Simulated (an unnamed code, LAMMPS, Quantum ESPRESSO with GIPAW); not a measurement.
# NMR parameters of a model of aluminoborate glass, Al2B8Ca2Li4O19, part 2 of 2

LAMMPS, the unnamed code and Quantum ESPRESSO with GIPAW; PBE.

So far. Step 3 (Electric field gradients): The largest coupling is 7.2 MHz, on O27 (bridging B-O-B).

## 6. Sites, surroundings and shifts (continued)

Gathered by surroundings (P_Q = |C_Q| (1 + η²/3)^½):

| nucleus | surroundings | atoms | scale | mean (ppm) | range (ppm) | mean P_Q (MHz) |
| --- | --- | --- | --- | --- | --- | --- |
| 27Al | Al[4] | 2 | δ_iso | 65.3 | 62.3 to 68.3 | 5.51 |
| 11B | B[3] | 5 | δ_iso | 15.0 | 12.9 to 19.1 | 2.54 |
| 11B | B[4] | 3 | δ_iso | -0.5 | -1.6 to 1.2 | 0.65 |
| 7Li | Li[4] | 3 | δ_iso | 0.20 | 0.17 to 0.26 | 0.265 |
| 7Li | Li[5] | 1 | δ_iso | -0.53 | - | 0.173 |
| 17O | non-bridging B-O | 3 | σ_iso | 131.2 | 119.9 to 142.6 | 4.44 |
| 17O | bridging B-O-B | 8 | σ_iso | 147.3 | 126.4 to 167.0 | 7.20 |
| 17O | bridging Al-O-B | 8 | σ_iso | 176.5 | 146.6 to 191.2 | 4.95 |
| 43Ca | Ca[5] | 1 | σ_iso | 1063 | - | 5.88 |
| 43Ca | Ca[7] | 1 | σ_iso | 1072 | - | 4.20 |

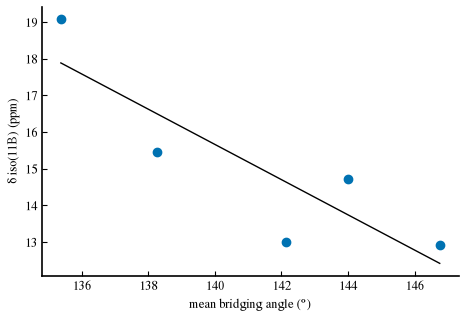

δ_iso of the B[3] sites against their mean bridging angle, with a straight-line fit.

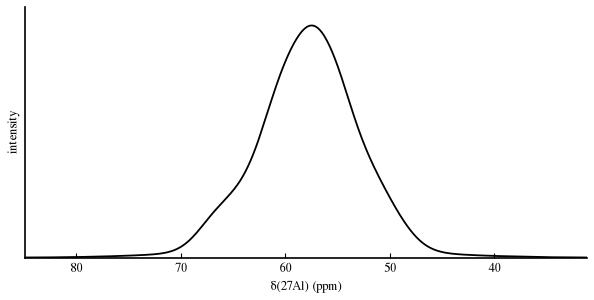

Simulated spectrum: 27Al fast MAS, 14.1 T (156.6 MHz), central transition to second order, lines broadened by 4 ppm; rigid lattice, with dipolar and J couplings and satellite transitions left out. Well-separated maxima, weaker and overlapping ones left out (ppm: height): 57.4: 1.00.

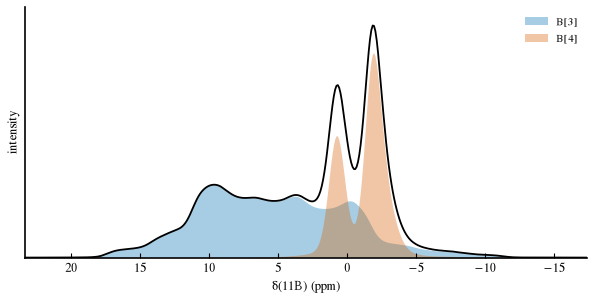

Simulated spectrum: 11B fast MAS, 9.4 T (128.4 MHz), central transition to second order, lines broadened by 1.2 ppm; rigid lattice, with dipolar and J couplings and satellite transitions left out. Well-separated maxima, weaker and overlapping ones left out (ppm: height): 9.6: 0.31, 0.7: 0.74, -1.9: 1.00.

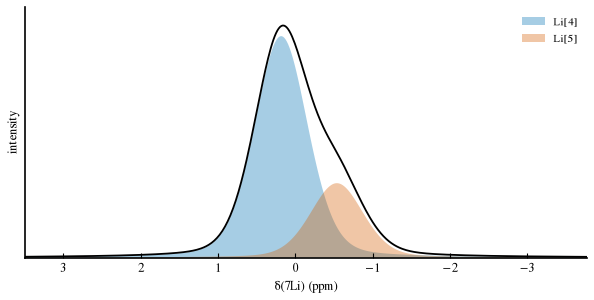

Simulated spectrum: 7Li fast MAS, 18.8 T (311.1 MHz), central transition to second order, lines broadened by 0.8 ppm; rigid lattice, with dipolar and J couplings and satellite transitions left out. Well-separated maxima, weaker and overlapping ones left out (ppm: height): 0.16: 1.00.

## 7. Result

One setting is changed on the same model to see how far the values hang on it.

Mean and r.m.s. change of σ_iso (ppm) by element against the run above.

| run | Al mean | Al r.m.s. | B mean | B r.m.s. | Li mean | Li r.m.s. | O mean | O r.m.s. | Ca mean | Ca r.m.s. |
| --- | --- | --- | --- | --- | --- | --- | --- | --- | --- | --- |
| cutoff 45 Ry | +0.0 | 0.0 | -0.1 | 0.1 | +0.0 | 0.0 | -0.3 | 0.3 | -5.3 | 5.3 |

## 8. Beside measured glasses

The compositions differ from the model's, so these are comparisons of like units and no test of the model as a whole.

| nucleus | unit | quantity | model, mean | atoms | measured | in | source |
| --- | --- | --- | --- | --- | --- | --- | --- |
| 11B | B[4] | δ_iso | -0.5 ppm | 3 | 0 ppm | magnesium, lithium, and sodium aluminoborate glasses | “Structural Dependence of Chemical Durability in Modified Aluminoborate Glasses” (2018; arxiv:1805.05191) |

## 9. Results

* non-bridging anions per network cation: 0.30
* share of four-coordinate boron: 3 of 8
* 27Al, Al with 4 neighbours: 2 atoms, mean δ_iso 65.3 ppm, mean P_Q 5.51 MHz
* 11B, B with 3 neighbours: 5 atoms, mean δ_iso 15.0 ppm, mean P_Q 2.54 MHz
* 11B, B with 4 neighbours: 3 atoms, mean δ_iso -0.5 ppm, mean P_Q 0.65 MHz
* 7Li, Li with 4 neighbours: 3 atoms, mean δ_iso 0.20 ppm, mean P_Q 0.27 MHz
* 7Li, Li with 5 neighbours: 1 atom, mean δ_iso -0.53 ppm, mean P_Q 0.17 MHz
* 17O, non-bridging B-O: 3 atoms, mean σ_iso 131.2 ppm, mean P_Q 4.44 MHz
* 17O, bridging B-O-B: 8 atoms, mean σ_iso 147.3 ppm, mean P_Q 7.20 MHz
* 17O, bridging Al-O-B: 8 atoms, mean σ_iso 176.5 ppm, mean P_Q 4.95 MHz
* 43Ca, Ca with 5 neighbours: 1 atom, mean σ_iso 1063 ppm, mean P_Q 5.88 MHz
* 43Ca, Ca with 7 neighbours: 1 atom, mean σ_iso 1072 ppm, mean P_Q 4.20 MHz

What this shows: The 35 atoms fall into 10 classes of surroundings; 27Al covers δ_iso 62.3 to 68.3 ppm over Al[4]. Higher coordination shields B: the mean shift drops by 16 ppm for each further neighbour. Planar BO3 has the far larger coupling (P_Q 2.5 against 0.6 MHz), which broadens its line and pulls it towards the narrow BO4 line, the more so the weaker the magnet. Non-bridging oxygens have smaller couplings than bridging ones (mean P_Q 4.4 against 6.1 MHz), as their bonds to the modifiers are more ionic. Over the 5 sites of class B[3], δ_iso falls with the mean bridging angle, by 0.48 ppm for each degree (correlation -0.86; few points, so a rough guide). The cell shrank by 2.1 % in volume. With cutoff 45 Ry the shieldings of Ca move most, by 5.3 ppm r.m.s. The model's mean 11B shift in B[4] lies 0.5 ppm from the measured value. Not shown: 1 further run without a result: gipaw.x (a density cutoff of four times the waves' on PAW files) reached its time limit. The shares of structural units belong to this one small cell, cooled at 20 K/ps, and are not those of a real glass; strain and the lack of motion tend to raise C_Q of tetrahedral and modifier sites. The cell's shape was held, which leaves principal stresses that differ by up to 7.8 GPa. In tests on four oxide crystals this set-up gave field gradients 4 to 9 % above those of a second PAW code at oxygen, and 6 % below at Al in corundum. Semilocal functionals place the empty d states of Ca too low, which deshields neighbouring O and F too much. The response used a single k-point, (¼, ¼, ¼). In tests on three oxide cells of about 25 atoms that left errors of 1 to 3.5 ppm on Si and Al, under 1 ppm on B, Li and H and 5 to 12 ppm on O (r.m.s., against a shifted 2×2×2 mesh); other nuclei were not tested. Spans missed by up to 10 ppm on Si and Al and by tens of ppm on O, so none are given for anions.

Measured cost of this study's runs, whether or not they are used above (Li4Ca2Al2B8O19, 35 atoms), on shared hosts:

| program | run | level | k-mesh | cutoff | hardware | wall time |
| --- | --- | --- | --- | --- | --- | --- |
| unnamed code | cell relaxation | PBE | 1×1×1 | 420 eV | 4 threads of Arm Neoverse V1 | 29 s |
| unnamed code | SCF and fields at the nuclei | PBE | 2×2×2 | 420 eV | 2 threads of Intel Xeon at 2.30GHz | 13 s |

Each time is that of one step. Some steps read the files of earlier runs, which need not all be listed here.

[Hosts, paths, dates, database ids (printed as entryN), source tags and the programs' standing remarks are cut or masked in the printed files.]

[Where a shifted k mesh is named, it is that of the shielding runs; field gradients and relaxations by the unnamed code can have run on the unshifted mesh.]

[This study's Quantum ESPRESSO runs used a patched development version (8.0dev).]
